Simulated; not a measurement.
# GaFe3: which magnetic order is lowest

A self-consistent run ends on one state, which hangs on the start. Several orders of GaFe3 are therefore started and their energies compared.

Method: LDA; plane-wave spin-polarised DFT, collinear, default PAW files, self-consistent single point.

In doubt: warnings of the run leave room for a lower electronic state (steps 3, 4, 5), so energies may not be the lowest and differences between runs may mislead.

## 1. The structure

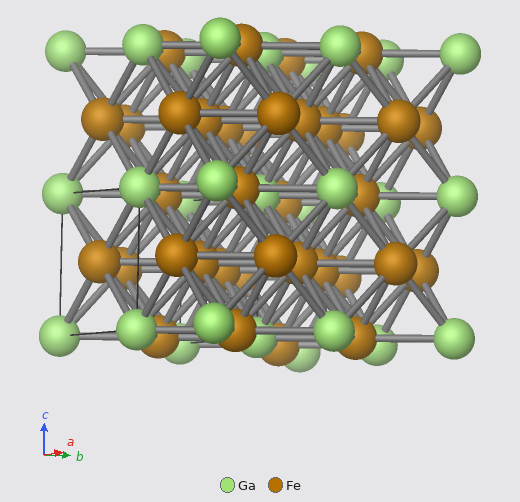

Start, viewed from a free direction; gallium green, iron orange. 2×2×2 cells are drawn. Some periodic images of atoms are drawn too.

Structure file:

```cif
data_structure
_symmetry_space_group_name_H-M 'Pm-3m'
_symmetry_Int_Tables_number 221
_cell_length_a 3.7010
_cell_length_b 3.7010
_cell_length_c 3.7010
_cell_angle_alpha 90.000
_cell_angle_beta 90.000
_cell_angle_gamma 90.000
_cell_volume 50.69
loop_
_atom_site_label
_atom_site_type_symbol
_atom_site_symmetry_multiplicity
_atom_site_Wyckoff_symbol
_atom_site_fract_x
_atom_site_fract_y
_atom_site_fract_z
_atom_site_occupancy
Ga1 Ga 1 a 0.00000 0.00000 0.00000 1
Fe1 Fe 3 c 0.00000 0.50000 0.50000 1
```

## 2. Order 1, typed as ferro +++

The density is converged from the given moments; the state reached depends on that start.

All moments start parallel, the simplest order.

Contents of input.yaml:

```yaml
crystal:
  lattice:
    - [3.701, 0.0, 0.0]
    - [0.0, 3.701, 0.0]
    - [0.0, 0.0, 3.701]
  atoms:
    - { symbol: Ga, position: [0.0, 0.0, 0.0] }
    - { symbol: Fe, position: [0.0, 0.5, 0.5], spin: 2.8 }
    - { symbol: Fe, position: [0.5, 0.0, 0.5], spin: 2.8 }
    - { symbol: Fe, position: [0.5, 0.5, 0.0], spin: 2.8 }
magnetization:
  spin_polarized: true
kpoints:
  mp_grid: { grid: [10, 10, 10] }
hamiltonian:
  xc: lda
scf:
  occupations: { method: fermi_dirac, width: 0.15 }
checkpoint:
  write: ground.run
  compress: false
  write_wavefunctions: false
  write_every: 100000
```

On the command line:

```bash
dft run input.yaml --threads 2 --pin off --max-ram 5120MiB --backend cpu --events-out ev --progress --plain --runs-dir out
```

Numbers of over 12 decimals in the logs are rounded to 6 here.

Output:

```text
band count auto-derived: 43 (N_el = 61.0; filled up to band 31; 42 by the electrons, moments and atoms)
Engine: dft, aarch64-unknown-linux-gnu
Pseudopotentials: kind: paw
Pseudopotential: Ga, paw, valence charge 13, recommended cutoff 420 eV (normal), Ga.paw
Pseudopotential: Fe, paw, valence charge 16, recommended cutoff 420 eV (normal), Fe.paw
Functional definition: SPW92
  exchange = slater_x
  correlation = pw_c
Crystal: 4 atoms, lattice volume = 50.694 Å³
Basis set: ecut = 420 eV, 1021 PW (Γ)
Bands: 43, of which v1, the nominal top of the filled ones, is band 31 counted from 1 (30 counted from 0)
Symmetry: 48 space group operations
Space group: Pm-3m (ITA 221), of the structure as read, at distance tolerance 3.7e-5 Å
Magnetic group: BNS 221.92 (UNI 1594), of the structure as read, at distance tolerance 3.7e-5 Å
k-points: 56 of 1000
Non-local potential: Ga, projectors of the file, l = 0: 2, l = 1: 2, l = 2: 3, l = 3: 1
Non-local potential: Fe, projectors of the file, l = 0: 3, l = 1: 2, l = 2: 3, l = 3: 1
PAW form: soft (Blöchl's): semilocal exchange-correlation on the pseudo side does not see the compensation charge
PAW frozen core: Ga, regenerated for the run's functional, and the local potential with it (the file was generated under x = pbe(κ = 0.804, μ = 0.219515), c = pbe(β = 0.066725))
PAW frozen core: Fe, regenerated for the run's functional, and the local potential with it (the file was generated under x = pbe(κ = 0.804, μ = 0.219515), c = pbe(β = 0.066725))
PAW one-centre angular grid: Ga, 590 points (default); XC on 64 Gauss nodes
PAW one-centre angular grid: Fe, 590 points (default); XC on 64 Gauss nodes
Initial density: superposition of atomic densities (chi_scale 0.1, normalization cell)
Starting moments: Σ|m| = 8.4 μB on 3 of 4 sites
Initial wavefunctions: pseudopotential atomic-orbital guess
Functional: x = slater, c = lda
SCF iter   1: F=—  HF=-16966.727109 eV  |F-HF|=—  |Δ(HF+E_count)|=         —  Δρ=7.83e-2 (↑7.83e-2 ↓4.10e-2)  dr2=3.24e0  dr2_m=6.73e-1  M=6.608 μB ∫|m|=6.858 μB  β_m=0.30  ethr=3.10e-3  ⟨swp⟩=5.5  Hψ=16138  notcnv=0  defer=53
Mixer restart at iter 1: flushing history
preconditioner: auto → Kerker (q_TF=auto, 2.814 Å⁻¹)  [metal: Δε(μ)=0.005 eV  Ē_g=11.086 eV  σ=0.150 eV  W_gap=0.01  n_scr=18 (ndim 8)  ℏωp=31.7 eV  f_vac=0.000  D(μ)=2.78/eV (n_scr^D=26)]
spin=Collinear: Kerker preconditioning applied to the charge; magnetization (m = ρ↑ − ρ↓) channel mixes plain (no charge-response kernel on spin).
SCF iter   2: F=—  HF=-16965.548608 eV  |F-HF|=—  |Δ(HF+E_count)|=    1.18e0  Δρ=2.49e-2 (↑1.97e-2 ↓2.49e-2)  dr2=5.13e-1  dr2_m=1.09e-1  M=6.947 μB ∫|m|=7.242 μB  β_m=0.36  ethr=3.10e-3  ⟨swp⟩=2.3  Hψ=7747  notcnv=0  defer=185
SCF iter   3: F=—  HF=-16966.202463 eV  |F-HF|=—  |Δ(HF+E_count)|=   6.54e-1  Δρ=1.47e-2 (↑9.65e-3 ↓1.47e-2)  dr2=3.06e-1  dr2_m=2.77e-2  M=6.983 μB ∫|m|=7.305 μB  β_m=0.67  ethr=8.41e-4  ⟨swp⟩=2.0  Hψ=5610  notcnv=0  defer=185
SCF iter   4: F=—  HF=-16966.955232 eV  |F-HF|=—  |Δ(HF+E_count)|=   7.53e-1  Δρ=8.72e-3 (↑8.72e-3 ↓6.95e-3)  dr2=2.03e-1  dr2_m=1.60e-3  M=6.914 μB ∫|m|=7.267 μB  β_m=0.83  ethr=5.02e-4  ⟨swp⟩=2.2  Hψ=7423  notcnv=0  defer=185
SCF iter   5: F=—  HF=-16966.988094 eV  |F-HF|=—  |Δ(HF+E_count)|=         —  Δρ=5.28e-3 (↑5.28e-3 ↓5.12e-3)  dr2=2.84e-2  dr2_m=5.93e-5  M=6.839 μB ∫|m|=7.196 μB  β_m=0.83  ethr=3.33e-4  ⟨swp⟩=2.1  Hψ=8949  notcnv=0  defer=193
Mixer restart at iter 5: flushing history
SCF iter   6: F=—  HF=-16967.002577 eV  |F-HF|=—  |Δ(HF+E_count)|=   1.45e-2  Δρ=4.55e-3 (↑4.55e-3 ↓3.20e-3)  dr2=1.46e-2  dr2_m=1.35e-3  M=6.870 μB ∫|m|=7.234 μB  β_m=0.64  ethr=4.66e-5  ⟨swp⟩=3.1  Hψ=9321  notcnv=0  defer=194
SCF iter   7: F=—  HF=-16966.979284 eV  |F-HF|=—  |Δ(HF+E_count)|=   2.33e-2  Δρ=1.36e-3 (↑6.23e-4 ↓1.36e-3)  dr2=1.48e-3  dr2_m=8.56e-5  M=6.859 μB ∫|m|=7.220 μB  β_m=0.82  ethr=2.39e-5  ⟨swp⟩=2.3  Hψ=8388  notcnv=0  defer=191
SCF iter   8: F=—  HF=-16966.979986 eV  |F-HF|=—  |Δ(HF+E_count)|=   7.02e-4  Δρ=1.67e-3 (↑1.67e-3 ↓5.55e-4)  dr2=1.20e-3  dr2_m=1.70e-4  M=6.872 μB ∫|m|=7.236 μB  β_m=0.64  ethr=2.43e-6  ⟨swp⟩=2.2  Hψ=8656  notcnv=0  defer=191
SCF iter   9: F=—  HF=-16966.979638 eV  |F-HF|=—  |Δ(HF+E_count)|=   3.47e-4  Δρ=4.34e-4 (↑4.34e-4 ↓1.38e-4)  dr2=4.78e-5  dr2_m=1.82e-5  M=6.868 μB ∫|m|=7.231 μB  β_m=0.82  ethr=1.97e-6  ⟨swp⟩=2.0  Hψ=6983  notcnv=0  defer=191
SCF iter  10: F=—  HF=-16966.979659 eV  |F-HF|=—  |Δ(HF+E_count)|=   2.13e-5  Δρ=5.64e-5 (↑5.64e-5 ↓2.82e-5)  dr2=1.21e-6  dr2_m=5.52e-7  M=6.867 μB ∫|m|=7.230 μB  β_m=0.86  ethr=7.84e-8  ⟨swp⟩=2.0  Hψ=8280  notcnv=0  defer=191
SCF iter  11: F=—  HF=-16966.979660 eV  |F-HF|=—  |Δ(HF+E_count)|=   3.82e-7  Δρ=1.27e-5 (↑1.27e-5 ↓1.15e-5)  dr2=2.90e-7  dr2_m=1.32e-9  M=6.867 μB ∫|m|=7.230 μB  β_m=0.93  ethr=1.98e-9  ⟨swp⟩=2.6  Hψ=7564  notcnv=0  defer=191
SCF iter  12: F=—  HF=-16966.979660 eV  |F-HF|=—  |Δ(HF+E_count)|=   1.26e-8  Δρ=3.94e-6 (↑3.94e-6 ↓1.82e-6)  dr2=6.99e-9  dr2_m=2.59e-9  M=6.867 μB ∫|m|=7.230 μB  β_m=0.97  ethr=4.75e-10  ⟨swp⟩=2.0  Hψ=6160  notcnv=0  defer=191
SCF iter  13: F=-16966.979660 eV  HF=-16966.979660 eV  |F-HF|=2.55e-9  |Δ(HF+E_count)|=   1.43e-9  Δρ=1.30e-6 (↑1.30e-6 ↓1.30e-6)  dr2=3.32e-9  dr2_m=5.54e-12  M=6.867 μB ∫|m|=7.230 μB  ethr=1.15e-11  ⟨swp⟩=1.2  Hψ=12238  notcnv=0
SCF 1 converged in 13 iterations: F = -16966.979660 eV  dr2 = 3.32e-9
  greatest PAW one-centre occupation: 1.003 electrons in one spin orbital (limit 2), on the Fe atom at site 1 (counted from 0), in its partial waves of l = 1
SCF converged after 13 iterations
Magnetization: 6.8669 μB (33.9334 up, 27.0666 down)
Absolute magnetization: 7.2269 μB (∫|ρ↑−ρ↓|, with the PAW one-centre terms)
Spin contamination: 0.1134 ħ² per cell (⟨S²⟩ above its minimum at these occupations)
Per-site moments (μB) at R_I (Å): [(-0.086180, 1.079513), (2.324140, 1.079513), (2.324140, 1.079513), (2.324140, 1.079513)]
Free energy (F): -16966.979660 eV
Harris-Foulkes:  -16966.979660 eV  (|F-HF|=2.55e-9)
Internal energy: -16966.755277 eV  (E = F + TS)
E sigma→0 (E₀):  -16966.867468 eV
Entropy (-TS):   -0.224383 eV (-56.096 meV/atom)
Fermi energy:    15.850041 eV
--- Per-component energies (eV) ---
  E_band       = -711.154472
  E_kinetic    = 1165.307060
  E_local      = -8161.865829  (includes V_loc(G=0)·N_el)
  E_nonlocal   = 1098.306718
  E_hartree    = 3505.183367
  E_xc         = -418.647968
  E_vxc        = -511.336497  (∫ρ·V_xc dr)
  E_paw        = -5831.221011  (= ΣΔE_a)
  E_vpaw       = -1311.929477  (= ΣTr[D̂ρ^β])
  E_aug_tail   = 0.002228  (compensation charges beyond the density's cutoff)
  E_ewald      = -8326.752927
  E_core_change = 2.933087  (= ΣΔE_core)
  E_smearing   = -0.224383  (= −TS)
  E_closure    = 0.000000  (closes the sum)
  Σ components = -16966.979660   (vs F -16966.979660, Δ=0.00e0)
```

Wall time 11 s (2 threads of Arm Neoverse V1, shared host); peak memory 0.49 GiB.

In the SCF lines HF is the Harris–Foulkes energy and dr2 the Hartree energy of the density residual, in eV; the loop may stop once dr2 is under the threshold and the program's other checks hold. Hψ counts applications of the Hamiltonian.

Site moment by atom:

```csv
atom,site moment (μB)
Ga1,-0.09
Fe2,2.32
Fe3,2.32
Fe4,2.32
```

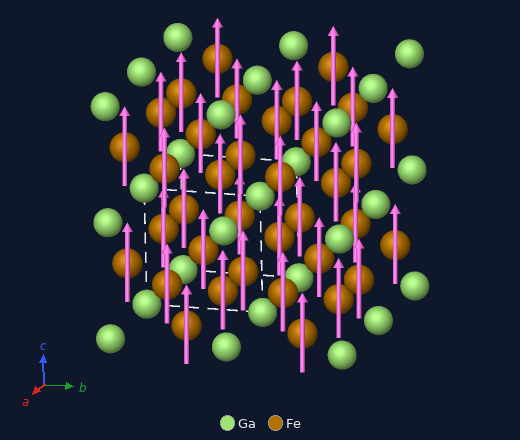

Site moment as arrows, the longest 2.32 μB. Up and down stand for the sign. Arrows give size and sign along the axis of quantisation, drawn up and down the page. 2×2×2 cells are drawn. Some periodic images of atoms are drawn too.

The run ends ferromagnetic, with moments up to 2.32 μB.

## 3. Start 2: antiferro q=(0,0,1/2) +−−++−

Wavevectors q are in fractions of the reciprocal vectors of the first cell as typed.

Opposed moments come next; the k mesh has the same density, so that energies compare.

The cell is doubled to 8 atoms to hold this order.

input.yaml, the sections that differ from step 2:

```yaml
crystal:
  lattice:
    - [3.701, 0.0, 0.0]
    - [0.0, 3.701, 0.0]
    - [0.0, 0.0, 7.402]
  atoms:
    - { symbol: Ga, position: [0.0, 0.0, 0.0] }
    - { symbol: Ga, position: [0.0, 0.0, 0.5] }
    - { symbol: Fe, position: [0.0, 0.5, 0.25], spin: 2.8 }
    - { symbol: Fe, position: [0.0, 0.5, 0.75], spin: -2.8 }
    - { symbol: Fe, position: [0.5, 0.0, 0.25], spin: -2.8 }
    - { symbol: Fe, position: [0.5, 0.0, 0.75], spin: 2.8 }
    - { symbol: Fe, position: [0.5, 0.5, 0.0], spin: 2.8 }
    - { symbol: Fe, position: [0.5, 0.5, 0.5], spin: -2.8 }
kpoints:
  mp_grid: { grid: [10, 10, 5] }
output:
  write_density: true
  write_potential: true
  elf: true
  volumetric_format: npy
# magnetization, hamiltonian, scf, checkpoint: as in step 2
```

Output:

```text
[...]
Crystal: 8 atoms, lattice volume = 101.388 Å³
Basis set: ecut = 420 eV, 1993 PW (Γ)
Bands: 85, of which v1, the nominal top of the filled ones, is band 61 counted from 1 (60 counted from 0)
Symmetry: 8 space group operations
[...]
k-points: 63 of 500 (time reversal used)
[...]
Starting moments: Σ|m| = 16.8 μB on 6 of 8 sites
Starting magnetic order: antiferromagnet; a translation exchanges its spin sublattices: spin-degenerate at every k-point
[...]
SCF iter   1: F=—  HF=-33932.954438 eV  |F-HF|=—  |Δ(HF+E_count)|=         —  Δρ=7.52e-2 (↑7.52e-2 ↓7.52e-2)  dr2=6.70e0  dr2_m=2.90e0  M=0.000 μB ∫|m|=12.558 μB  β_m=0.30  ethr=3.10e-3  ⟨swp⟩=5.0  Hψ=17302  notcnv=0  defer=164
[...]
SCF iter  15: F=-33932.870806 eV  HF=-33932.870806 eV  |F-HF|=1.12e-8  |Δ(HF+E_count)|=   1.30e-9  Δρ=1.77e-6 (↑1.77e-6 ↓1.77e-6)  dr2=1.17e-8  dr2_m=5.79e-10  M=0.000 μB ∫|m|=12.375 μB  ethr=4.20e-12  ⟨swp⟩=7.0  Hψ=21123  notcnv=0
SCF 1 converged in 15 iterations: F = -33932.870806 eV  dr2 = 1.17e-8
[...]
WARN: an SCF from ferromagnetic starting moments (0.00, 0.00, -2.80, -2.80, -2.80, -2.80, -2.80, -2.80 Bohr magnetons, atom by atom) was not made, by what the run has read of turns of its moments that order reads lower: the deck asks for what bars it, or types moments that do (magnetization.spin_polarized, in the input reference, names some of the keys), or the run goes by scf.lower_state_search: light, the default, which as a rule tries one only behind a close that has lost an order of both signs, or on which an open d or half-filled 4f shell of a PAW file has lost a moment that was set nearer to Hund's than to what is left; [rest of the remark cut]
SCF converged after 15 iterations
Magnetization: 0.0000 μB (61.0000 up, 61.0000 down)
Absolute magnetization: 12.3794 μB (∫|ρ↑−ρ↓|, with the PAW one-centre terms)
[...]
Per-site moments (μB) at R_I (Å): [(-0.021052, 1.079513), (0.021052, 1.079513), (1.968588, 1.079513), (-1.968588, 1.079513), (-1.968588, 1.079513), (1.968588, 1.079513), (2.037193, 1.079513), (-2.037193, 1.079513)]
Free energy (F): -33932.870806 eV
[...]
Internal energy: -33931.991005 eV  (E = F + TS)
E sigma→0 (E₀):  -33932.430905 eV
Entropy (-TS):   -0.879801 eV (-109.975 meV/atom)
Fermi energy:    15.836771 eV
[...]
--- Band table (eV; the first three rows and the last of 126) ---
  k-point 0 ↑: bands = [... 57 lower, 15.6534, 15.8883, 16.0101, 16.1161, 16.2834, 16.2834, 16.2898, 16.7298, ... 20 higher]
  k-point 1 ↑: bands = [... 57 lower, 15.6032, 15.8864, 15.9968, 16.1164, 16.1581, 16.2187, 16.2187, 16.6960, ... 20 higher]
  k-point 2 ↑: bands = [... 57 lower, 15.6642, 15.8834, 15.9096, 16.0916, 16.0916, 16.1669, 16.2115, 16.6356, ... 20 higher]
  k-point 62 ↓: bands = [... 57 lower, 15.0947, 15.0947, 15.4047, 15.5559, 15.6996, 16.0196, 16.2053, 16.2053, ... 20 higher]
```

Wall time 76 s (2 threads); peak memory 0.91 GiB.

Site moment by atom:

```csv
atom,site moment (μB)
Ga1,-0.02
Ga2,0.02
Fe3,1.97
Fe4,-1.97
Fe5,-1.97
Fe6,1.97
Fe7,2.04
Fe8,-2.04
```

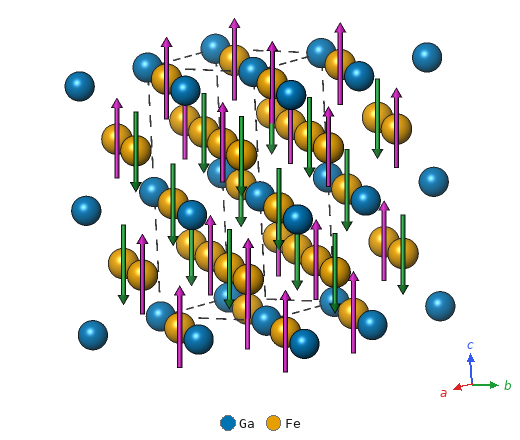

Site moment as arrows, the longest 2.04 μB. Up and down stand for the sign. Arrows give size and sign along the axis of quantisation, drawn up and down the page. The two directions have two colours. 2×2×1 cells are drawn. Some periodic images of atoms are drawn too.

The run ends antiferromagnetic, with moments up to 2.04 μB, 136 meV an atom above the first run in free energy.

## 4. Start 3: antiferro q=(0,0,1/2) +−+−+−

A self-consistent run from these starting moments shows which magnetic state they lead to.

This order needs a doubled cell of 8 atoms.

input.yaml, the sections that differ from step 3:

```yaml
crystal:
  lattice:
    - [3.701, 0.0, 0.0]
    - [0.0, 3.701, 0.0]
    - [0.0, 0.0, 7.402]
  atoms:
    - { symbol: Ga, position: [0.0, 0.0, 0.0] }
    - { symbol: Ga, position: [0.0, 0.0, 0.5] }
    - { symbol: Fe, position: [0.0, 0.5, 0.25], spin: 2.8 }
    - { symbol: Fe, position: [0.0, 0.5, 0.75], spin: -2.8 }
    - { symbol: Fe, position: [0.5, 0.0, 0.25], spin: 2.8 }
    - { symbol: Fe, position: [0.5, 0.0, 0.75], spin: -2.8 }
    - { symbol: Fe, position: [0.5, 0.5, 0.0], spin: 2.8 }
    - { symbol: Fe, position: [0.5, 0.5, 0.5], spin: -2.8 }
# magnetization, kpoints, hamiltonian, scf, checkpoint: as in step 3
# output: removed
```

Output:

```text
[...]
Crystal: 8 atoms, lattice volume = 101.388 Å³
Basis set: ecut = 420 eV, 1993 PW (Γ)
Bands: 85, of which v1, the nominal top of the filled ones, is band 61 counted from 1 (60 counted from 0)
Symmetry: 8 space group operations
[...]
k-points: 63 of 500 (time reversal used)
[...]
Starting moments: Σ|m| = 16.8 μB on 6 of 8 sites
[...]
Per-site moments (μB) at R_I (Å): [(-0.021355, 1.079513), (0.021355, 1.079513), (2.180475, 1.079513), (-2.180475, 1.079513), (2.180475, 1.079513), (-2.180475, 1.079513), (2.113456, 1.079513), (-2.113456, 1.079513)]
Free energy (F): -33933.395540 eV
[...]
Internal energy: -33932.657332 eV  (E = F + TS)
E sigma→0 (E₀):  -33933.026436 eV
Entropy (-TS):   -0.738209 eV (-92.276 meV/atom)
Fermi energy:    15.894145 eV
[...]
[key lines of the parts left out:]
SCF converged after 15 iterations
Magnetization: 0.0000 μB (61.0000 up, 61.0000 down)
```

Wall time 60 s (2 threads); peak memory 0.89 GiB; 2 min of CPU time.

Site moment by atom:

```csv
atom,site moment (μB)
Ga1,-0.02
Ga2,0.02
Fe3,2.18
Fe4,-2.18
Fe5,2.18
Fe6,-2.18
Fe7,2.11
Fe8,-2.11
```

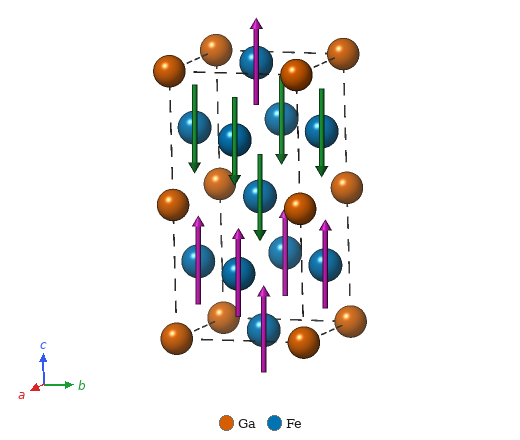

Site moment as arrows, the longest 2.18 μB. Up and down stand for the sign. Arrows give size and sign along the axis of quantisation, drawn up and down the page. The two directions have two colours. Some periodic images of atoms are drawn too.

The run ends antiferromagnetic, with moments up to 2.18 μB, 70.5 meV an atom above the first run in free energy.

## 5. Run 4 (antiferro q=(1/2,1/2,1/2) +−+−+−)

The cell is doubled to 8 atoms to hold this order.

This run holds the same structure in another cell (a 3.701 → 7.402 Å, b 3.701 → 5.234 Å, c 7.402 → 5.234 Å, α 90.0 → 60.0°, β 90.0 → 45.0°, γ 90.0 → 45.0°).

input.yaml, the sections that differ from step 4:

```yaml
crystal:
  lattice:
    - [7.402, 0.0, 0.0]
    - [3.701, 3.701, 0.0]
    - [3.701, 0.0, 3.701]
  atoms:
    - { symbol: Ga, position: [0.0, 0.0, 0.0] }
    - { symbol: Ga, position: [0.5, 0.0, 0.0] }
    - { symbol: Fe, position: [0.5, 0.5, 0.5], spin: 2.8 }
    - { symbol: Fe, position: [0.0, 0.5, 0.5], spin: -2.8 }
    - { symbol: Fe, position: [0.0, 0.0, 0.5], spin: 2.8 }
    - { symbol: Fe, position: [0.5, 0.0, 0.5], spin: -2.8 }
    - { symbol: Fe, position: [0.0, 0.5, 0.0], spin: 2.8 }
    - { symbol: Fe, position: [0.5, 0.5, 0.0], spin: -2.8 }
kpoints:
  mp_grid: { grid: [5, 10, 10] }
# magnetization, hamiltonian, scf, checkpoint: as in step 4
```

Output:

```text
[...]
Crystal: 8 atoms, lattice volume = 101.388 Å³
Basis set: ecut = 420 eV, 1989 PW (Γ)
Bands: 85, of which v1, the nominal top of the filled ones, is band 61 counted from 1 (60 counted from 0)
Symmetry: 12 space group operations
[...]
k-points: 58 of 500
[...]
Starting moments: Σ|m| = 16.8 μB on 6 of 8 sites
[...]
Per-site moments (μB) at R_I (Å): [(0.00727566, 1.079513), (-0.00727566, 1.079513), (1.907165, 1.079513), (-1.907165, 1.079513), (1.907165, 1.079513), (-1.907165, 1.079513), (1.907165, 1.079513), (-1.907165, 1.079513)]
Free energy (F): -33932.959875 eV
[...]
Internal energy: -33932.088794 eV  (E = F + TS)
E sigma→0 (E₀):  -33932.524334 eV
Entropy (-TS):   -0.871081 eV (-108.885 meV/atom)
Fermi energy:    15.798575 eV
[...]
[key lines of the parts left out:]
SCF converged after 12 iterations
Magnetization: 0.0000 μB (61.0000 up, 61.0000 down)
```

It took 37 s on 2 threads; peak memory 0.9 GiB.

The run ends antiferromagnetic, with moments up to 1.91 μB, 125 meV an atom above the first run in free energy.

[end of part 1 of 2]

[Logs and program files are shortened in this print: banners, set-up blocks, solver, clock and traceback lines can be left out without a mark of their own.]

[Logs are printed without paths, hosts, clocks, repeated set-up lines and the standing remarks that a program may print on its own settings, such as how far it seeks lower states.]

[Hosts, paths, dates, database ids (printed as entryN), source tags and the programs' standing remarks are cut or masked in the printed files.]

[Where a cell is said to come from a database of computed structures, the database is the Materials Project.]
